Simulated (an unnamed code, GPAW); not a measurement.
## Accuracy in the optics of HfTeSe (model structure)

Settings are changed, step by step, from a base run on HfTeSe (model structure). The structure is a model built here, which may or may not match a known phase. The cell is first relaxed with the unnamed code.

Method: DFT, LDA, plane-wave PAW (GPAW data sets), scalar-relativistic, RPA, optical limit, in GPAW 26.7.0.

### Step 1. The structure

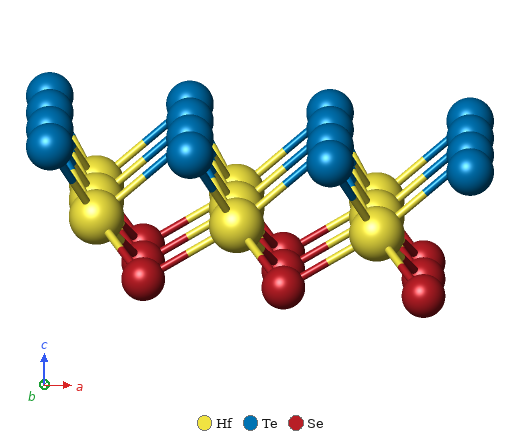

The starting structure, seen nearly edge on (hafnium yellow, tellurium blue, selenium red). 3×3×1 cells are drawn. Bonds to atoms that aren't drawn are left out. Some periodic images of atoms are drawn too.

The cell holds 3 atoms: 1 Hf, 1 Te and 1 Se. Its edges and angles: a = 3.939 Å, b = 3.939 Å, c = 30.282 Å, α = 90.0°, β = 90.0°, γ = 120.0°. All S replaced by Se in a single layer of HfTeS. Vacuum lies along c. The height across the vacuum is the one that the program set for its solve, not the one typed.

### Step 2. Relaxation

The structure was built or cut out here, so it is relaxed before any spectrum is computed.

This step: DFT, LDA, plane-wave PAW, default files, scalar-relativistic, relaxation (unnamed code).

input.yaml

```yaml
crystal:
  lattice:
    - [3.9386064228, 5.8e-09, 0.0]
    - [-1.9693032164, 3.4109332147, 0.0]
    - [0.0, 0.0, 19.13981469]
  atoms:
    - { symbol: Hf, position: [0.3333333333, 0.6666666667, 0.48404079] }
    - { symbol: Te, position: [0.0, 0.0, 0.58467219] }
    - { symbol: Se, position: [0.6666666667, 0.3333333333, 0.41532781] }
  periodic: [true, true, false]
kpoints:
  mp_grid: { grid: [7, 7, 1] }
scf:
  occupations: { method: fermi_dirac, width: 0.05 }
hamiltonian:
  xc: lda
output:
  forces: true
  stress: true
  write_density: true
  write_potential: true
  elf: true
  volumetric_format: npy
relax:
  f_tol: 0.02
  max_steps: 50
  cell: {}
```

Command:

```bash
$ dft run input.yaml --threads 1 --pin off --max-ram 4096MiB --backend cpu --events-out ev --progress --plain --runs-dir out
```

Numbers of over 12 decimals in the logs are rounded to 6 here.

The program printed:

```text
[...]
F+E_penalty+E_count = -27690.32011605 eV   max|allowed force component| = 8.799e-3 eV/Å   (the final SCF, on the basis selected at the relaxed cell)
  cell:  # Å, volume = 369.7334 Å³
    - [3.754772, 5.516655027794066e-9, 0]
    - [-1.877386, 3.251728, 0]
    - [0, 0, 30.282440]
  atoms:
    - { symbol: Hf, position: [0.333333, 0.666667, 0.308402] }
    - { symbol: Te, position: [0, 0, 0.369642] }
    - { symbol: Se, position: [0.666667, 0.333333, 0.259935] }
[key lines of the parts left out:]
SCF converged after 7 iterations
Free energy (F): -27690.320116 eV
Fermi energy:    -5.031195 eV
P = ½ c Tr σ = 0.0349 N/m
```

Elapsed: 54 s, on 1 thread of Arm Neoverse V2, shared host; peak memory 0.54 GiB.

With the open boundary the program solves in a cell lengthened to 30.3 Å along the normal; volumes below are of that cell.

Step by step:

```
step  energy less that of the first step (eV)  largest force component (eV/Å)  volume (Å³)
   1                                   0.0000                          1.2728       406.82
   2                                  -0.1101                          1.3398       380.10
   3                                  -0.2045                          0.3459       370.94
   4                                  -0.2128                          0.0667       370.13
   5                                  -0.2133                          0.0085       369.73
  6*                                  -0.2118                          0.0088       369.73
```

Relaxation steps marked * repeat the geometry before them on a plane-wave basis chosen anew for their cell, so energy and pressure can jump there.

Forces are held to the 6 operations that the run works with; a distortion that breaks them can't arise in this run.

```
cell as run  before  after  change
      a (Å)   3.939  3.755  -4.7 %
      b (Å)   3.939  3.755  -4.7 %
```

The atoms that moved most (Å, along periodic axes as changes of fractional coordinates times the final cell, across vacuum about the mean position):

```
atom     dx     dy      dz  length
 Se3  0.000  0.000  -0.078   0.078
 Hf1  0.000  0.000   0.075   0.075
```

Final coordinates:

```xyz
3
Lattice="3.7548 0.0000 0.0000 -1.8774 3.2517 0.0000 0.0000 0.0000 30.2824" Properties=species:S:1:pos:R:3
Hf    0.0000    2.1678    9.3392
Te    0.0000    0.0000   11.1937
Se    1.8774    1.0839    7.8715
```

The relaxation ends with a largest force component of 0.0088 eV/Å.

### Step 3. Ground state

The self-consistent density comes first; it also tells whether there is a gap, which decides the occupations and the need for a Drude term.

This step: DFT, LDA, plane-wave PAW (GPAW data sets), scalar-relativistic, ground state (GPAW 26.7.0).

The cell differs from the one that the last finished run ended in (c 30.282 → 19.140 Å).

gs.py

```python
from ase import Atoms
from ase.dft.bandgap import bandgap
from gpaw import GPAW, PW, FermiDirac

atoms = Atoms(['Hf', 'Te', 'Se'],
              cell=[[3.754772144926, 0.000000005492, 0.000000000000],
                    [-1.877386077219, 3.251728060182, 0.000000000000],
                    [0.000000000000, 0.000000000000, 19.139814690000]],
              scaled_positions=[[0.333333333333, 0.666666666667, 0.489895662100],
                                [0.000000000000, 0.000000000000, 0.586787797300],
                                [0.666666666667, 0.333333333333, 0.413212202700]],
              pbc=[True, True, False])
atoms.calc = GPAW(mode=PW(500), xc='LDA', kpts={'size': (7, 7, 1), 'gamma': True},
                  occupations=FermiDirac(0.05), maxiter=150, txt='gs.txt')
print('energy (eV)', atoms.get_potential_energy())
print('Fermi level (eV)', atoms.calc.get_fermi_level())
print('valence electrons', atoms.calc.get_number_of_electrons())
print('gap (eV)', bandgap(atoms.calc, output=None)[0])
print('direct gap (eV)', bandgap(atoms.calc, direct=True, output=None)[0])
atoms.calc.write('gs.gpw')
```

Command:

```bash
$ OMP_NUM_THREADS=1 python gs.py
```

The program printed:

```text
__  _  _
 | _ |_)|_||  |
 |__||  | ||/\| - 26.7.0

Versions:
  Python: 3.12.14
  ASE:    3.29.0
  Numpy:  2.5.5
  Scipy:  1.18.1
  Libxc:  7.0.0

Input parameters:
  mode=PW(ecut=500.0),
  kpts=MonkhorstPack(size=(7, 7, 1), gamma=True),
  maxiter=150,
  occupations=Occupations(name='fermi-dirac', width=0.05, fixmagmom=False),
  xc=XC(name='LDA')

Diagonalizing LCAO Hamiltonian
Converting LCAO to pw mode

       Te
[...]
|          0 |       -63.613 |     2.000 |
|        ... |               |           |
|          2 |       -32.429 |     2.000 |
|          3 |       -32.429 |     2.000 |
[...]
|         17 |         3.569 |     0.000 |
|         18 |         3.639 |     0.000 |

No gap
No difference between direct/indirect transitions
vacuum-level: 3.970  # V

--- standard output ---
energy (eV) -19.394357
Fermi level (eV) -1.068534
valence electrons 24.0
gap (eV) 0.0
direct gap (eV) 0.0
[key lines of the parts left out:]
Converged in 15 steps
Free energy:     -19.398423
dipole moment: (-9.272236, -13.240030, -0.001527)  # |e|*Ang
```

This step gave:

```
energy       : -19.39 eV
Fermi energy : -1.069 eV
electrons    : 24
```

There are states at the Fermi level within the smearing, so the occupations stay smeared and the carriers get a Drude term.

### Step 4. Bands for the response

The response needs many more empty bands than the density does.

This step: DFT, LDA, plane-wave PAW (GPAW data sets), scalar-relativistic, bands at fixed density (GPAW 26.7.0).

nscf.py

```python
from ase.dft.bandgap import bandgap
from gpaw import GPAW, FermiDirac

calc = GPAW('gs.gpw').fixed_density(kpts={'size': (24, 24, 1), 'gamma': True}, nbands=57, convergence={'bands': 51},
                                    occupations=FermiDirac(0.05), txt='nscf.txt')
print('gap (eV)', bandgap(calc, output=None)[0])
print('direct gap (eV)', bandgap(calc, direct=True, output=None)[0])
print('top band over the Fermi level (eV)', min(calc.get_eigenvalues(kpt=k)[50] for k in range(len(calc.get_ibz_k_points()))) - calc.get_fermi_level())
calc.write('full.gpw', mode='all')
```

Command:

```bash
$ OMP_NUM_THREADS=1 python nscf.py
```

The program printed:

```text
Diagonalizing LCAO Hamiltonian
Converting LCAO to pw mode
convergence criteria:
- Maximum integral of absolute [eigenst]ate change: 4e-08 eV^2 / valence electron
maximum number of iterations: 150

SCF iterations
|iter     |      energy | eigst |  dens |
|iter:   1||             | +3.56 |       |
|iter:   2||             | +2.16 |       |
|iter:   3||             | +1.22 |       |
[...]
|iter:  14||             | -6.82 |       |
|iter:  15||             | -7.23 |       |
|iter:  16||             | -7.65c|       |
SCF steps: 16
  __  _  _
 | _ |_)|_||  |
 |__||  | ||/\| - 26.7.0

Versions:
  Python: 3.12.14
  ASE:    3.29.0
  Numpy:  2.5.5
  Scipy:  1.18.1
  Libxc:  7.0.0

Input parameters:
  mode=PW(ecut=500.0),
  convergence={'bands': 51},
  gpts=array([ 20,  20, 100]),
  kpts=MonkhorstPack(size=(24, 24, 1), gamma=True),
  maxiter=150,
  nbands=57,
  occupations=Occupations(name='fermi-dirac', width=0.05, fixmagmom=False),
  parallel={},
  xc=XC(name='LDA')

--- standard output ---
gap (eV) 0.0
direct gap (eV) 0.0
top band over the Fermi level (eV) 17.160881
```

### Step 5. Dielectric function, RPA

Local fields let the induced charge screen the field inside the cell, which as a rule lowers ε, most along directions where the density is uneven.

This step: DFT, LDA, plane-wave PAW (GPAW data sets), scalar-relativistic, RPA, optical limit (GPAW 26.7.0).

df.py

```python
from gpaw.response.df import DielectricFunction

df = DielectricFunction('full.gpw', frequencies={'type': 'nonlinear', 'domega0': 0.03, 'omega2': 8},
                        ecut=30,
                        eta=0.05,
                        nbands=51,
                        truncation='2D',
                        rate=0.05,
                        txt='df.txt')
for direction in ['x', 'z']:
    df.get_polarizability(xc='RPA', direction=direction, filename=f'df_{direction}.csv')
```

Command:

```bash
$ OMP_NUM_THREADS=1 python df.py
```

The program printed:

```text
Using integrator: PointIntegrator
NonLinearFrequencyDescriptor(from 0.000 to 81.948 eV, 522 points)
Nonperiodic BCs:  [False False  True]
Using integrator: PointIntegrator
NonLinearFrequencyDescriptor(from 0.000 to 81.948 eV, 522 points)
Nonperiodic BCs:  [False False  True]
Using integrator: PointIntegrator

Calculating chi0 body with:
    Ground state adapter containing:
    Number of spins: 1
    Number of kpoints: 576
    Number of irreducible kpoints: 61
    Number of completely occupied states: 10
    Number of partially occupied states: 13

[...]
Integral kind: spectral function wings

Calculating drude chi0 with:
    Number of frequency points:522
    Plasma frequency decay rate: 0.05 eV

    Ground state adapter containing:
    Number of spins: 1
    Number of kpoints: 576
    Number of irreducible kpoints: 61
    Number of completely occupied states: 10
    Number of partially occupied states: 13

Symmetries of q_c:
    Direct symmetries (Uq -> q): 6
    Indirect symmetries (TUq -> q): 6
In total 12 allowed symmetries.

61 groups of equivalent kpoints. 89.409722% reduction.

Integral kind: intraband
Plasma frequency:
[[1.22-0.j 0.  +0.j 0.  +0.j]
 [0.  +0.j 1.22-0.j 0.  +0.j]
 [0.  +0.j 0.  +0.j 0.  -0.j]]
```

The absorbance of the free sheet, E ∥ x has structure finer than the step of the table below, so its rows give means over 1 eV, whole bins alone (the curve runs from 0.305 to 17.1 eV). Peaks (eV: height): 1.4: 17.4, 1.9: 5.22, 4.9: 14.7, 6.0: 18.8, 7.6: 12.7.

Sum at mesh points, not converged in k. Table of absorbance of the free sheet, E ∥ x by photon energy; means over each step:

```
photon energy (eV)  absorbance of the free sheet, E ∥ x (%)
                 1                                     7.51
                 2                                     3.82
                 3                                     4.31
                 4                                     6.41
                 5                                     10.8
                 6                                     14.3
                 7                                     12.3
                 8                                     10.4
                 9                                     8.26
                10                                     6.61
                11                                     5.56
                12                                     5.69
                13                                     5.47
                14                                     4.89
                15                                     3.73
                16                                     3.82
```

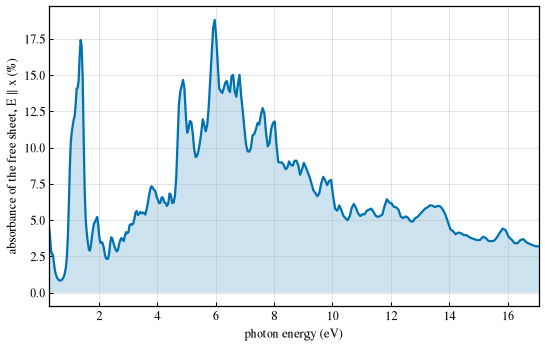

Absorbance of the free sheet, E ∥ x, plotted against photon energy.

### Step 6. Carrier damping, 0.01 eV

The Drude term's damping is changed.

df.py, as its differences from that of step 5:

```diff
@@ -7,5 +7,5 @@
                         truncation='2D',
-                        rate=0.05,
+                        rate=0.01,
                         txt='df.txt')
-for direction in ['x', 'z']:
+for direction in ['x']:
     df.get_polarizability(xc='RPA', direction=direction, filename=f'df_{direction}.csv')
```

Command:

```bash
$ OMP_NUM_THREADS=1 python df.py
```

The program printed:

```text
Using integrator: PointIntegrator
NonLinearFrequencyDescriptor(from 0.000 to 81.948 eV, 522 points)
Nonperiodic BCs:  [False False  True]
Using integrator: PointIntegrator
NonLinearFrequencyDescriptor(from 0.000 to 81.948 eV, 522 points)
Nonperiodic BCs:  [False False  True]
Using integrator: PointIntegrator

Calculating chi0 body with:
    Ground state adapter containing:
    Number of spins: 1
    Number of kpoints: 576
    Number of irreducible kpoints: 61
    Number of completely occupied states: 10
    Number of partially occupied states: 13

[...]
Integral kind: spectral function wings

Calculating drude chi0 with:
    Number of frequency points:522
    Plasma frequency decay rate: 0.01 eV

    Ground state adapter containing:
    Number of spins: 1
    Number of kpoints: 576
    Number of irreducible kpoints: 61
    Number of completely occupied states: 10
    Number of partially occupied states: 13

Symmetries of q_c:
    Direct symmetries (Uq -> q): 6
    Indirect symmetries (TUq -> q): 6
In total 12 allowed symmetries.

61 groups of equivalent kpoints. 89.409722% reduction.

Integral kind: intraband
Plasma frequency:
[[1.22-0.j 0.  +0.j 0.  +0.j]
 [0.  +0.j 1.22-0.j 0.  +0.j]
 [0.  +0.j 0.  +0.j 0.  -0.j]]
```

The absorbance of the free sheet has structure finer than the step of the table below, so its rows give means over 1 eV, whole bins alone (the curve runs from 0.305 to 17.1 eV). Peaks (eV: height): base run 1.4: 17.4, 1.9: 5.22, 4.9: 14.7, 6.0: 18.8, 7.6: 12.7; carrier damping, 0.01 eV 1.4: 17.4, 1.9: 5.19, 4.9: 14.7, 6.0: 18.8, 7.6: 12.7.

The runs together. Table of absorbance of the free sheet by photon energy; means over each step:

```
photon energy (eV)  base run (%)  carrier damping, 0.01 eV (%)
                 1          7.51                          7.37
                 2          3.82                          3.79
                 3          4.31                          4.30
                 4          6.41                          6.41
                 5          10.8                          10.8
                 6          14.3                          14.3
                 7          12.3                          12.3
                 8          10.4                          10.4
                 9          8.26                          8.26
                10          6.61                          6.61
                11          5.56                          5.56
                12          5.69                          5.69
                13          5.47                          5.47
                14          4.89                          4.89
                15          3.73                          3.73
                16          3.82                          3.82
```

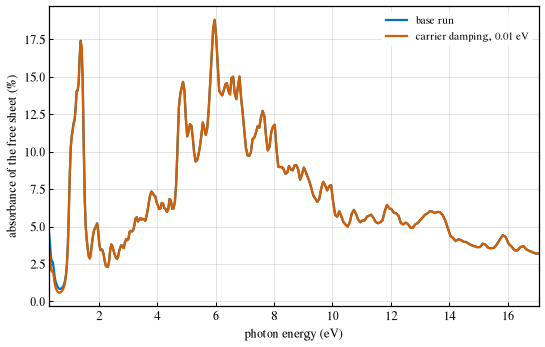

Absorbance of the free sheet, plotted against photon energy.

### Step 7. Tetrahedron sum

Another way to do the sum over the zone.

df.py, as its differences from that of step 6:

```diff
@@ -7,3 +7,4 @@
                         truncation='2D',
-                        rate=0.01,
+                        integrationmode='tetrahedron integration',
+                        rate=0.05,
                         txt='df.txt')
```

Command:

```bash
$ OMP_NUM_THREADS=1 python df.py
```

The program printed:

```text
Using integrator: TetrahedronIntegrator
NonLinearFrequencyDescriptor(from 0.000 to 81.948 eV, 522 points)
Nonperiodic BCs:  [False False  True]
Using integrator: TetrahedronIntegrator
NonLinearFrequencyDescriptor(from 0.000 to 81.948 eV, 522 points)
Nonperiodic BCs:  [False False  True]
Using integrator: TetrahedronIntegrator

Calculating chi0 body with:
    Ground state adapter containing:
    Number of spins: 1
    Number of kpoints: 576
    Number of irreducible kpoints: 61
    Number of completely occupied states: 10
    Number of partially occupied states: 13

[...]
In total 12 allowed symmetries.

61 groups of equivalent kpoints. 89.409722% reduction.

Calculating drude chi0 with:
    Number of frequency points:522
    Plasma frequency decay rate: 0.05 eV

    Ground state adapter containing:
    Number of spins: 1
    Number of kpoints: 576
    Number of irreducible kpoints: 61
    Number of completely occupied states: 10
    Number of partially occupied states: 13

Symmetries of q_c:
    Direct symmetries (Uq -> q): 6
    Indirect symmetries (TUq -> q): 6
In total 12 allowed symmetries.

61 groups of equivalent kpoints. 89.409722% reduction.

Plasma frequency:
[[1.38-0.j 0.  +0.j 0.  +0.j]
 [0.  +0.j 1.38+0.j 0.  -0.j]
 [0.  +0.j 0.  +0.j 0.  +0.j]]
```

The tetrahedron sum gives smoother curves; where it departs from the point sum, at least one of the two isn't converged on this mesh.

The absorbance of the free sheet has structure finer than the step of the table below, so its rows give means over 1 eV, whole bins alone (the curve runs from 0.305 to 17.1 eV). Peaks (eV: height): base run 1.4: 17.4, 1.9: 5.22, 4.9: 14.7, 6.0: 18.8, 7.6: 12.7; tetrahedron sum 1.3: 15.2, 4.9: 14.5, 6.0: 21.6.

The runs together. Table of absorbance of the free sheet by photon energy; means over each step:

```
photon energy (eV)  base run (%)  tetrahedron sum (%)
                 1          7.51                 5.15
                 2          3.82                 4.77
                 3          4.31                 4.31
                 4          6.41                 6.49
                 5          10.8                 11.1
                 6          14.3                 14.8
                 7          12.3                 11.8
                 8          10.4                 9.95
                 9          8.26                 8.28
                10          6.61                 6.68
                11          5.56                 5.51
                12          5.69                 5.73
                13          5.47                 5.56
                14          4.89                 4.98
                15          3.73                 3.81
                16          3.82                 3.93
```

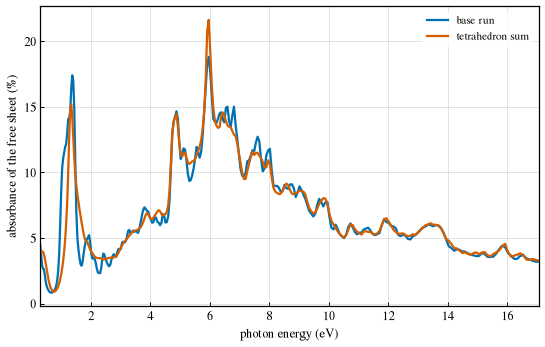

Absorbance of the free sheet, plotted against photon energy.

(Part 1 of 2 ends here.)

[Machine, clock and banner lines and Python warnings are left out of the logs.]

[Logs are printed without paths, hosts, clocks, repeated set-up lines and the standing remarks that a program may print on its own settings, such as how far it seeks lower states.]

[Hosts, paths, dates, database ids (printed as entryN), source tags and the programs' standing remarks are cut or masked in the printed files.]
